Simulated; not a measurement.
**Run report: CaPb (charge +0.5), single-point calculation**

The run: single-point calculation of CaPb (2 atoms in the cell, total charge +0.5). Method and program: DFT PBE, scalar-relativistic, plane waves, PAW, no spin polarisation.

The structure derives from a Materials Project entry. Figures and captions count atoms from 1; the log counts them from 0 in places.

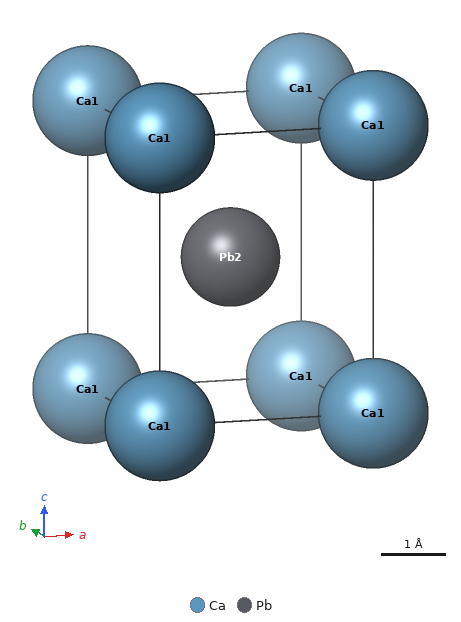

Fig. 1: The structure (spheres-only view of the cell of the calculation, seen slightly off an axis; atoms are numbered from 1 in the order of the input).

## Summary

| quantity | value |
| --- | --- |
| outcome | converged |
| space group (tolerance 0.01 Å) | P4/mmm (123) |
| electrons treated | 23.500 |
| free energy | −13728.9472 eV |
| Fermi energy | 9.151 eV |
| gap on the k-point mesh | none (metallic) |
| pressure | 5.89 GPa |
| largest force (length of the vector) | under 0.001 eV/Å |
| hardware | 1 thread of Arm Neoverse V2, 112 GiB of memory available, shared host |
| wall time | 13 s |
| peak memory | 0.39 GiB |

## Remarks

Spin–orbit coupling is left out, which matters for Pb.

## Input
```yaml
crystal:
  lattice:
    - [3.5666355947, 0.0, 0.0]
    - [0.0, 3.5666355947, 0.0]
    - [0.0, 0.0, 4.62751189]
  atoms:
    - { symbol: Ca, position: [0.0, 0.0, 0.0] }
    - { symbol: Pb, position: [0.5, 0.5, 0.5] }
total_charge: 0.5
basis:
  ecutwfc: 500
  fft_grid_basis: typed
kpoints:
  mp_grid: { grid: [10, 10, 8] }
hamiltonian:
  xc: pbe
  pseudopotentials: { kind: paw }
scf:
  occupations: { method: gaussian, width: 0.05 }
output:
  forces: true
  stress: true
  eigenvalues: true
  bader: true
  write_density: true
  volumetric_format: npy
```

Launch command:
```bash
dft run input.yaml --threads 1 --pin off --max-ram 2560MiB --backend cpu --events-out ev --progress --plain --runs-dir out
```

## Output
```
Engine: dft, aarch64-unknown-linux-gnu
Pseudopotentials: kind: paw
Pseudopotential: Ca, paw, valence charge 10, recommended cutoff 420 eV (normal), Ca.paw
Pseudopotential: Pb, paw, valence charge 14, recommended cutoff 420 eV (normal), Pb.paw
Functional definition: PBE
  parameter kappa = 0.804
  parameter beta = 0.06672455060314922
  exchange = pbe_x(kappa = kappa, mu = beta*pi^2/3)
  correlation = pbe_c(beta = beta)
Crystal: 2 atoms, lattice volume = 58.866 Å³
Basis set: ecut = 500 eV, 1513 PW (Γ), exchange–correlation on 54×54×72 points (8 copies of the dense FFT grid, shifted against one another)
Bands: 16, of which v1, the nominal top of the filled ones, is band 12 counted from 1 (11 counted from 0)
Symmetry: 16 space group operations
Space group: P4/mmm (ITA 123), of the structure as read, at distance tolerance 3.9e-5 Å
k-points: 105 of 800
Non-local potential: Ca, projectors of the file, l = 0: 3, l = 1: 2, l = 2: 2
Non-local potential: Pb, projectors of the file, l = 0: 2, l = 1: 2, l = 2: 2, l = 3: 2
PAW form: soft (Blöchl's): semilocal exchange-correlation on the pseudo side does not see the compensation charge
PAW one-centre angular grid: Ca, 110 points (default); XC on 64 Gauss nodes
PAW one-centre angular grid: Pb, 590 points (default); XC on 64 Gauss nodes
Initial density: superposition of atomic densities (neutral atoms scaled as one to the charged cell's electrons: chi_scale 0, normalization atom), corrected by the library's trained network
Initial wavefunctions: pseudopotential atomic-orbital guess
Functional: x = pbe(κ = 0.804, μ = 0.2195149727645171), c = pbe(β = 0.06672455060314922)
SCF iter   1: F=—  HF=-13729.379164 eV  |F-HF|=—  |Δ(HF+E_count)|=         —  Δρ=3.74e-2  dr2=9.08e-1  ethr=1.77e-3  ⟨swp⟩=7.9  Hψ=10890  notcnv=0
preconditioner: auto → Kerker (q_TF=auto, 2.341 Å⁻¹)  [metal: Δε(μ)=0.041 eV  Ē_g=15.327 eV  σ=0.050 eV  W_gap=0.41  n_scr=14 (ndim 8)  ℏωp=19.1 eV  f_vac=0.000  D(μ)=1.79/eV (n_scr^D=14)]
SCF iter   2: F=—  HF=-13729.043644 eV  |F-HF|=—  |Δ(HF+E_count)|=   3.36e-1  Δρ=1.67e-2  dr2=2.24e-1  ethr=1.77e-3  ⟨swp⟩=2.7  Hψ=3916  notcnv=0  defer=29
SCF iter   3: F=—  HF=-13728.947548 eV  |F-HF|=—  |Δ(HF+E_count)|=   9.61e-2  Δρ=4.59e-3  dr2=1.24e-2  ethr=9.55e-4  ⟨swp⟩=2.8  Hψ=3128  notcnv=0  defer=29
SCF iter   4: F=—  HF=-13728.947091 eV  |F-HF|=—  |Δ(HF+E_count)|=   4.56e-4  Δρ=8.72e-4  dr2=4.20e-4  ethr=5.27e-5  ⟨swp⟩=2.2  Hψ=3296  notcnv=0  defer=29
SCF iter   5: F=—  HF=-13728.947193 eV  |F-HF|=—  |Δ(HF+E_count)|=   1.01e-4  Δρ=2.74e-4  dr2=4.77e-5  ethr=1.79e-6  ⟨swp⟩=3.0  Hψ=2975  notcnv=0  defer=29
SCF iter   6: F=—  HF=-13728.947202 eV  |F-HF|=—  |Δ(HF+E_count)|=   9.39e-6  Δρ=5.77e-5  dr2=2.93e-6  ethr=2.03e-7  ⟨swp⟩=2.7  Hψ=3049  notcnv=0  defer=29
SCF iter   7: F=—  HF=-13728.947203 eV  |F-HF|=—  |Δ(HF+E_count)|=   9.55e-7  Δρ=1.83e-5  dr2=2.31e-7  ethr=1.25e-8  ⟨swp⟩=2.0  Hψ=1938  notcnv=0  defer=29
SCF iter   8: F=-13728.947203 eV  HF=-13728.947203 eV  |F-HF|=2.77e-9  |Δ(HF+E_count)|=   4.66e-8  Δρ=5.90e-6  dr2=2.30e-8  ethr=4.26e-10  ⟨swp⟩=6.5  Hψ=8005  notcnv=0
SCF 1 converged in 8 iterations: F = -13728.947203 eV  dr2 = 2.30e-8
  greatest PAW one-centre occupation: 0.995 electrons in one spin orbital (limit 2), on the Ca atom at site 0 (counted from 0), in its partial waves of l = 0
```

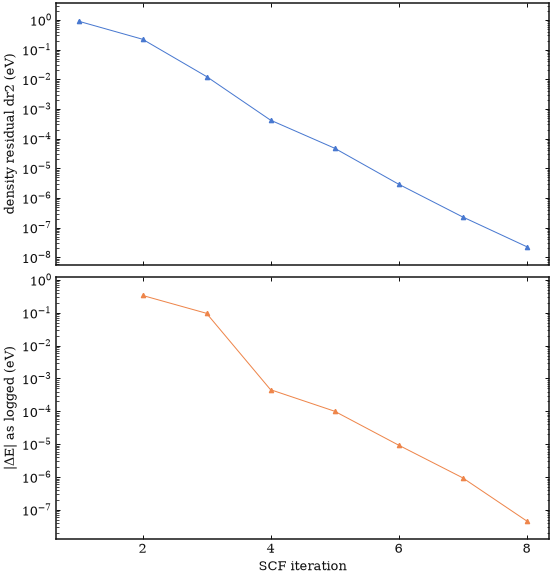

Fig. 2: Convergence of the self-consistent field: density residual dr2 and size of the energy change against the SCF iteration. The residual falls at every step.

```
SCF converged after 8 iterations
Free energy (F): -13728.947203 eV
Harris-Foulkes:  -13728.947203 eV  (|F-HF|=2.77e-9)
Internal energy: -13728.945090 eV  (E = F + TS)
E sigma→0 (E₀):  -13728.946146 eV
Entropy (-TS):   -0.002113 eV (-1.057 meV/atom)
Fermi energy:    9.150532 eV
--- Per-component energies (eV) ---
  E_band       = -183.040809
  E_kinetic    = 562.879245
  E_local      = -1776.491420  (includes V_loc(G=0)·N_el)
  E_nonlocal   = 411.801169
  E_hartree    = 659.715752
  E_xc         = -353.425472
  E_vxc        = -297.949788  (∫ρ·V_xc dr)
  E_paw        = -11265.674833  (= ΣΔE_a)
  E_vpaw       = -402.708855  (= ΣTr[D̂ρ^β])
  E_aug_tail   = 0.000015  (compensation charges beyond the density's cutoff)
  E_ewald      = -1967.749545
  E_smearing   = -0.002113  (= −TS)
  E_closure    = -0.000000  (closes the sum)
  E_deformation_potential = 7.821476  (in the stress; not in F)
  Σ components = -13728.947203   (vs F -13728.947203, Δ=0.00e0)
--- Forces (eV/Å), atoms counted from 1 ---
  atom   1  Ca     0.00000000     0.00000000     0.00000000
  atom   2  Pb     0.00000000    -0.00000000     0.00000000
  max |Σ_I F_I| component: 3.16e-30 eV/Å
--- Stress (GPa, compression-positive) ---
        5.422665       0.000000       0.000000
        0.000000       5.422665       0.000000
        0.000000       0.000000       6.823239
  P = ⅓ Tr σ = 5.8895 GPa (58.895 kbar)
--- Band table (eV; the first three rows and the last of 105) ---
  k-point 0: bands = ["-31.9647", "-12.9846", "-12.9244", "-12.9244", "-7.2668", "-7.0945", "-7.0435", "-7.0315", "-7.0315", "-0.3639", "9.0066", "9.7143", "10.8987", "12.9893", "12.9893", "13.4201"]
  k-point 1: bands = ["-31.9647", "-12.9880", "-12.9245", "-12.9245", "-7.2665", "-7.0916", "-7.0434", "-7.0311", "-7.0311", "-0.2940", "7.9109", "10.7342", "10.9095", "12.5200", "12.5200", "13.8375"]
  k-point 2: bands = ["-31.9645", "-12.9960", "-12.9249", "-12.9249", "-7.2660", "-7.0844", "-7.0432", "-7.0302", "-7.0302", "-0.1114", "6.7106", "10.9361", "11.6688", "12.0509", "12.0509", "14.0555"]
  k-point 104: bands = ["-31.9339", "-13.0899", "-13.0899", "-12.9576", "-7.1889", "-7.0969", "-7.0969", "-6.9470", "-6.9283", "3.0816", "7.5317", "7.5317", "8.0489", "13.0185", "13.1493", "13.1493"]
--- Bader charges: 2 sites ---
  site symbol  charge [e]  shift [e]
     0     Ca      1.3353     0.0000
     1     Pb     -0.8353     0.0000
  estimated error of the sums over rays = 1.4e-4 e
```

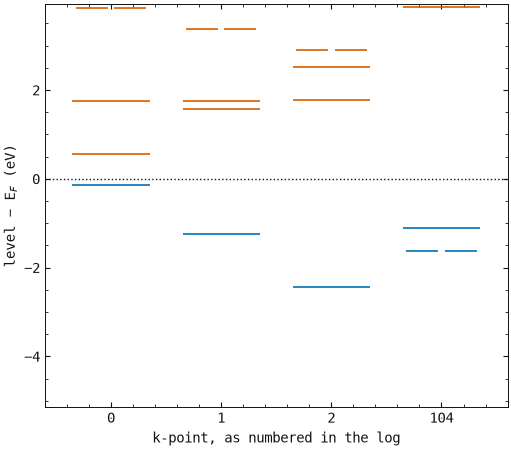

Fig. 3: Kohn–Sham levels near the Fermi level (dotted) at the few k-points that the log prints; levels within 0.02 eV of each other stand side by side. The system is metallic on the full mesh.
